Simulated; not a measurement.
# Preparing NaYS2 (R-3m) as a host crystal

Aim: the runs on the perfect crystal NaYS2 (R-3m) that a defect calculation needs first.

Calculated with an electronic-structure code; plane-wave PAW DFT, LDA; relaxation of the host's cell and atoms, in the first sound run; inputs show where later runs differ.

### Step 1. The starting structure

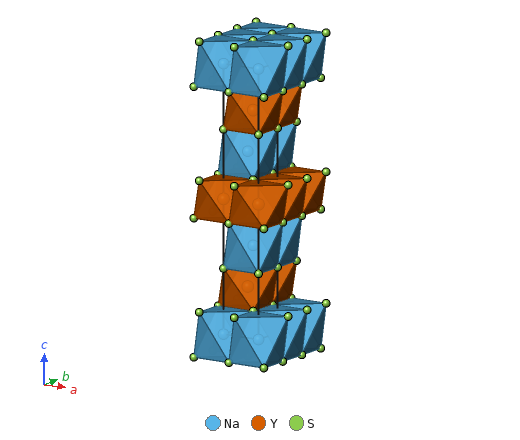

The cell as given, slightly off an axis (sodium blue, yttrium orange, sulfur green). 1×2×1 cells are drawn. This picture shows the conventional cell, with its axes. Some periodic images of atoms are drawn too.

### Step 2. Host cell relaxation

Lattice and positions are set free, within the symmetry that the program keeps.

Contents of cell/input.yaml:

```yaml
crystal:
  lattice:
    - [1.9877603, 1.147634, 6.6008598]
    - [-1.9877603, 1.147634, 6.6008598]
    - [0.0, -2.2952679, 6.6008598]
  atoms:
    - { symbol: Na, position: [1.0, 0.0, 0.0] }
    - { symbol: "Y", position: [0.5, 0.5, 0.5] }
    - { symbol: S, position: [0.24291587, 0.24291587, 0.24291587] }
    - { symbol: S, position: [0.75708413, 0.75708413, 0.75708413] }
basis:
  ecutwfc: 420
  xc_grid: 2
hamiltonian:
  xc: lda
kpoints:
  mp_grid: { grid: [8, 8, 8] }
scf:
  occupations: { method: fixed }
  max_iter: 100
relax:
  f_tol: 0.005
  max_steps: 60
  cell: {}
output:
  forces: true
  stress: true
checkpoint:
  write: "../cell.run"
  compress: false
  write_wavefunctions: false
  write_every: 100000
```

The run is started by

```
dft run input.yaml --threads 8 --pin off --max-ram 13189MiB --backend cpu --events-out ev --progress --plain --runs-dir out
```

Numbers of over 12 decimals in the logs are rounded to 6 here.

What it wrote:

```text
[... repeated set-up lines and file paths are left out, and long positions are rounded to six places ...]
basis.fft_grid_basis auto: the FFT boxes are laid along the combinations [[1, 0, -1], [0, 1, -1], [0, 0, 1]] of the cell's own vectors, 3.976, 3.976 and 6.989 Å long. The dense box has 27×27×48 points. [...]
Engine: dft, aarch64-unknown-linux-gnu
Pseudopotentials: kind: paw
Pseudopotential: Na, paw, valence charge 9, recommended cutoff 420 eV (normal), Na.paw
Pseudopotential: Y, paw, valence charge 11, recommended cutoff 420 eV (normal), Y.paw
Pseudopotential: S, paw, valence charge 6, recommended cutoff 420 eV (normal), S.paw
Functional definition: SPW92
  exchange = slater_x
  correlation = pw_c
Crystal: 4 atoms, lattice volume = 90.348 Å³
Basis set: ecut = 420 eV, 1775 PW (Γ), FFT grids on a1−a3, a2−a3, a3, exchange–correlation on 54×54×96 points (8 copies of the dense FFT grid, shifted against one another)
Bands: 20, of which v1, the nominal top of the filled ones, is band 16 counted from 1 (15 counted from 0)
Symmetry: 12 space group operations
Space group: R-3m (ITA 166), of the structure as read, at distance tolerance 4.5e-5 Å
k-points: 65 of 512
Non-local potential: Na, projectors of the file, l = 0: 3, l = 1: 2, l = 2: 1
Non-local potential: Y, projectors of the file, l = 0: 3, l = 1: 2, l = 2: 2, l = 3: 1
Non-local potential: S, projectors of the file, l = 0: 2, l = 1: 2, l = 2: 2
PAW form: soft (Blöchl's): semilocal exchange-correlation on the pseudo side does not see the compensation charge
PAW frozen core: Na, regenerated for the run's functional, and the local potential with it (the file was generated under x = pbe(κ = 0.804, μ = 0.219515), c = pbe(β = 0.066725))
PAW frozen core: Y, regenerated for the run's functional, and the local potential with it (the file was generated under x = pbe(κ = 0.804, μ = 0.219515), c = pbe(β = 0.066725))
PAW frozen core: S, regenerated for the run's functional, and the local potential with it (the file was generated under x = pbe(κ = 0.804, μ = 0.219515), c = pbe(β = 0.066725))
PAW one-centre angular grid: Na, 110 points (default); XC on 64 Gauss nodes
PAW one-centre angular grid: Y, 590 points (default); XC on 64 Gauss nodes
PAW one-centre angular grid: S, 110 points (default); XC on 64 Gauss nodes
Initial density: superposition of atomic densities (neutral atoms: chi_scale 0, normalization atom), corrected by the library's trained network
Initial wavefunctions: pseudopotential atomic-orbital guess
Functional: x = slater, c = lda
SCF iter   1: F=—  HF=-6958.867894 eV  |F-HF|=—  |Δ(HF+E_count)|=         —  Δρ=6.70e-3  dr2=3.75e-2  ethr=1.77e-3  ⟨swp⟩=5.3  Hψ=5521  notcnv=0  defer=97
preconditioner: auto → Resta (q_TF=auto, 2.295 Å⁻¹)  ε∞=4.7  [insulator: Δε(μ)=2.022 eV  Ē_g=8.092 eV  n_scr=22 (ndim 8)  ℏωp=15.6 eV  f_vac=0.001  ε∞_Penn≈4.7]
SCF iter   2: F=—  HF=-6958.855190 eV  |F-HF|=—  |Δ(HF+E_count)|=   1.27e-2  Δρ=3.00e-3  dr2=6.44e-3  ethr=1.17e-4  ⟨swp⟩=2.3  Hψ=2736  notcnv=0  defer=125
SCF iter   3: F=—  HF=-6958.853497 eV  |F-HF|=—  |Δ(HF+E_count)|=   1.69e-3  Δρ=8.10e-4  dr2=5.43e-4  ethr=2.01e-5  ⟨swp⟩=2.3  Hψ=1927  notcnv=0  defer=130
SCF iter   4: F=—  HF=-6958.853399 eV  |F-HF|=—  |Δ(HF+E_count)|=   9.82e-5  Δρ=1.04e-4  dr2=1.05e-5  ethr=1.70e-6  ⟨swp⟩=2.2  Hψ=1637  notcnv=0  defer=113
SCF iter   5: F=—  HF=-6958.853401 eV  |F-HF|=—  |Δ(HF+E_count)|=   1.84e-6  Δρ=3.75e-5  dr2=1.47e-6  ethr=3.27e-8  ⟨swp⟩=2.0  Hψ=2212  notcnv=0  defer=1
SCF iter   6: F=-6958.853401 eV  HF=-6958.853401 eV  |F-HF|=4.40e-8  |Δ(HF+E_count)|=   3.69e-8  Δρ=7.19e-6  dr2=6.07e-8  ethr=3.13e-10  ⟨swp⟩=3.2  Hψ=5326  notcnv=0
SCF 1 converged in 6 iterations: F = -6958.853401 eV  dr2 = 6.07e-8
  greatest PAW one-centre occupation: 0.999 electrons in one spin orbital (limit 2), on the Na atom at site 0 (counted from 0), in its partial waves of l = 0
relax step   1: F+E_penalty+E_count = -6958.85340099 eV  Δ(F+E_penalty+E_count) = +0.000e0 eV  max|allowed force component| = 2.401e-1 eV/Å  Δτ_max = 0.0000 Å  P = -3.564 GPa  Ω = 90.348 Å³  (6 SCF iters, dr2 threshold 1.00e-7 eV, accepted)
[... the SCF cycles and remarks between the steps are left out from here to the last step ...]
relax step   2: F+E_penalty+E_count = -6958.82810009 eV  Δ(F+E_penalty+E_count) = +2.530e-2 eV  max|allowed force component| = 8.348e-1 eV/Å  Δτ_max = 0.0539 Å  P = +4.084 GPa  Ω = 82.667 Å³  energy of the carried Pulay correction = +2.434e-4 eV  (6 SCF iters, dr2 threshold 4.00e-7 eV, rejected (line search))
relax step   3: F+E_penalty+E_count = -6958.90869279 eV  Δ(F+E_penalty+E_count) = -5.529e-2 eV  max|allowed force component| = 7.808e-2 eV/Å  Δτ_max = 0.0124 Å  P = -1.000 GPa  Ω = 86.307 Å³  energy of the carried Pulay correction = +1.254e-4 eV  (9 SCF iters, accepted)
relax step   4: F+E_penalty+E_count = -6958.91280102 eV  Δ(F+E_penalty+E_count) = -4.108e-3 eV  max|allowed force component| = 3.653e-2 eV/Å  Δτ_max = 0.0011 Å  P = +0.148 GPa  Ω = 84.809 Å³  energy of the carried Pulay correction = +1.734e-4 eV  (5 SCF iters, dr2 threshold 4.00e-7 eV, accepted)
relax step   5: F+E_penalty+E_count = -6958.91298788 eV  Δ(F+E_penalty+E_count) = -1.869e-4 eV  max|allowed force component| = 4.566e-3 eV/Å  Δτ_max = 0.0038 Å  P = +0.006 GPa  Ω = 84.879 Å³  energy of the carried Pulay correction = +1.711e-4 eV  (4 SCF iters, dr2 threshold 1.45e-7 eV, accepted)
Initial wavefunctions: pseudopotential atomic-orbital guess (no wavefunctions were taken with the density)
iter 1 solved again at ethr=4.01e-6 eV; its pass at ethr=3.10e-3 eV (dr2=1.28e-3 eV) is discarded
SCF iter   1: F=—  HF=-6958.912799 eV  |F-HF|=—  |Δ(HF+E_count)|=         —  Δρ=3.05e-5  dr2=9.76e-8  ethr=4.01e-6  ⟨swp⟩=2.4  Hψ=8274  notcnv=0  defer=129
eigensolver tolerance schedule: the retry pair's looser diagonalisation over-reported the residual by 13145.18 of it (diagonalisation noise at an unbounded share of the residual, at the tolerance the schedule requests for it); [...]
SCF iter   2: F=—  HF=-6958.912800 eV  |F-HF|=—  |Δ(HF+E_count)|=   1.68e-6  Δρ=1.68e-5  dr2=4.04e-8  ethr=3.05e-10  ⟨swp⟩=2.9  Hψ=2705  notcnv=0  defer=85
SCF iter   3: F=—  HF=-6958.912800 eV  |F-HF|=—  |Δ(HF+E_count)|=   2.72e-8  Δρ=3.24e-6  dr2=7.24e-9  ethr=1.26e-10  ⟨swp⟩=2.0  Hψ=2205  notcnv=0  defer=85
SCF iter   4: F=—  HF=-6958.912800 eV  |F-HF|=—  |Δ(HF+E_count)|=  7.66e-10  Δρ=9.55e-7  dr2=1.10e-9  ethr=2.26e-11  ⟨swp⟩=2.6  Hψ=2037  notcnv=0  defer=85
SCF iter   5: F=—  HF=-6958.912800 eV  |F-HF|=—  |Δ(HF+E_count)|=  2.88e-10  Δρ=2.21e-7  dr2=5.01e-11  ethr=3.44e-12  ⟨swp⟩=2.0  Hψ=1806  notcnv=0  defer=85
SCF iter   6: F=-6958.912800 eV  HF=-6958.912800 eV  |F-HF|=2.73e-12  |Δ(HF+E_count)|=  6.37e-12  Δρ=4.64e-8  dr2=3.04e-12  ethr=1.00e-12  ⟨swp⟩=4.0  Hψ=4159  notcnv=0
SCF 6 converged in 6 iterations: F = -6958.912800 eV  dr2 = 3.04e-12
relax step   6: F+E_penalty+E_count = -6958.91280030 eV  Δ(F+E_penalty+E_count) = +1.876e-4 eV  max|allowed force component| = 4.563e-3 eV/Å  Δτ_max = 0.0000 Å  P = +0.008 GPa  Ω = 84.879 Å³  stress off target by 3.39e-2 GPa  SCF on the basis re-selected at this cell (its energy is not comparable with the rows above)  (6 SCF iters)
basis re-selected at this cell: Δ(F+E_penalty+E_count) = +1.876e-4 eV, ΔP = +0.002 GPa vs the last step (what re-selecting the basis moved, of the pressure what is left beyond the Pulay correction that the steps carried, after the strain that the cell walked [...]
SCF converged after 6 iterations
Free energy (F): -6958.912800 eV
Harris-Foulkes:  -6958.912800 eV  (|F-HF|=2.73e-12)
Internal energy: -6958.912800 eV  (E = F + TS)
E sigma→0 (E₀):  -6958.912800 eV
Fermi energy:    6.058544 eV
--- Per-component energies (eV) ---
  E_band       = -312.272836
  E_kinetic    = 644.960233
  E_local      = -2081.100361  (includes V_loc(G=0)·N_el)
  E_nonlocal   = 228.855197
  E_hartree    = 715.465929
  E_xc         = -405.809407
  E_vxc        = -428.110030  (∫ρ·V_xc dr)
  E_paw        = -4106.670379  (= ΣΔE_a)
  E_vpaw       = -107.809714  (= ΣTr[D̂ρ^β])
  E_aug_tail   = -0.000004  (compensation charges beyond the density's cutoff)
  E_ewald      = -1955.390878
  E_core_change = 0.776871  (= ΣΔE_core)
  E_smearing   = -0.000000  (= −TS)
  E_closure    = 0.000000  (closes the sum)
  Σ components = -6958.912800   (vs F -6958.912800, Δ=0.00e0)
--- Forces (eV/Å), atoms counted from 1 ---
  atom   1  Na     0.00000000    -0.00000000    -0.00000000
  atom   2  Y      0.00000000     0.00000000     0.00000000
  atom   3  S      0.00000000    -0.00000000    -0.00456307
  atom   4  S      0.00000000     0.00000000     0.00456307
  max |Σ_I F_I| component: 1.73e-18 eV/Å
--- Stress (GPa, compression-positive) ---
       -0.004894       0.000000       0.000000
        0.000000      -0.004894       0.000000
        0.000000       0.000000       0.033860
  P = ⅓ Tr σ = 0.0080 GPa (0.080 kbar)
--- Relaxed structure (5 steps of the walk, 4 accepted, 1 SCFs on fresh bases) ---
  F+E_penalty+E_count = -6958.91280030 eV   max|allowed force component| = 4.563e-3 eV/Å   (the final SCF, on the basis selected at the relaxed cell)
  cell:  # Å, volume = 84.8786 Å³
    - [1.948701, 1.125083, 6.452337]
    - [-1.948701, 1.125083, 6.452337]
    - [0, -2.250166, 6.452337]
  atoms:
    - { symbol: Na, position: [1.0, -1.6653345369377348e-16, 0.0] }
    - { symbol: Y, position: [0.500000, 0.500000, 0.5] }
    - { symbol: S, position: [0.243790, 0.243790, 0.243790] }
    - { symbol: S, position: [0.756210, 0.756210, 0.756210] }
```

It took 3.8 s on 8 threads of Arm Neoverse V2, shared host; peak memory 0.51 GiB.

The steps of the relaxation:

```tsv
step	energy less that of the first step (eV)	largest force component (eV/Å)	pressure (GPa)	volume (Å³)
1	0.0000	0.2401	-3.56	90.35
2	0.0253	0.8348	4.08	82.67
3	-0.0553	0.0781	-1.00	86.31
4	-0.0594	0.0365	0.15	84.81
5	-0.0596	0.0046	0.01	84.88
6*	-0.0594	0.0046	0.01	84.88
```

Relaxation steps marked * repeat the geometry before them on a plane-wave basis chosen anew for their cell, so energy and pressure can jump there. Relaxation step 2 was tried and not accepted.

The run keeps the 12 symmetry operations that it works with, so distortions that break them were not tested.

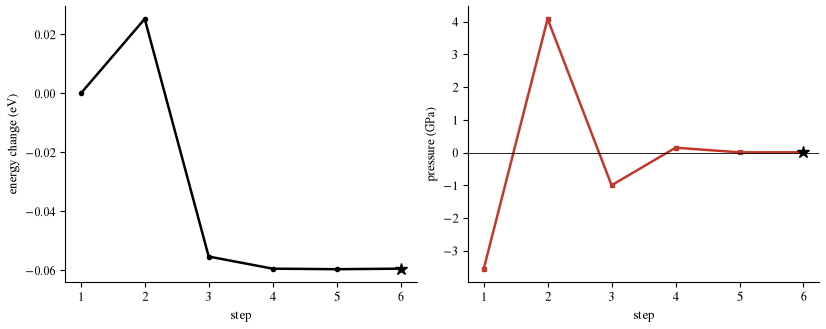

Energy and pressure along the relaxation. Stars mark steps on a basis chosen anew.

```tsv
conventional cell, symmetrised	before	after	change
a (Å)	3.976	3.897	-2.0 %
b (Å)	3.976	3.897	-2.0 %
c (Å)	19.803	19.357	-2.3 %
volume (Å³/atom)	22.59	21.22	-6.1 %
```

The atoms that moved most (Å, as changes of fractional coordinates times the final cell):

```tsv
atom	dx	dy	dz	length
S4	0.000	0.000	-0.017	0.017
S3	0.000	0.000	0.017	0.017
```

Final coordinates:

```xyz
4
Lattice="1.9487 1.1251 6.4523 -1.9487 1.1251 6.4523 0.0000 -2.2502 6.4523" Properties=species:S:1:pos:R:3 pbc="T T T"
Na    1.9487    1.1251    6.4523
Y     0.0000    0.0000    9.6785
S     0.0000    0.0000    4.7191
S     0.0000    0.0000   14.6380
```

This step gave:

| Item | Value |
| --- | --- |
| pressure | 0.008024 GPa |

The relaxation ends with a largest force component of 0.0046 eV/Å and a pressure of 0.01 GPa.

(Part 1 of 2 ends here.)

[Logs are printed without paths, hosts, clocks, repeated set-up lines and the standing remarks that a program may print on its own settings, such as how far it seeks lower states.]

[Hosts, paths, dates, database ids (printed as entryN), source tags and the programs' standing remarks are cut or masked in the printed files.]

[Runs of the host that timed out are not shown.]

[For some hosts the program warned that the k-mesh of the response run may be too coarse for force constants and the static dielectric constant; such warnings are not always shown.]
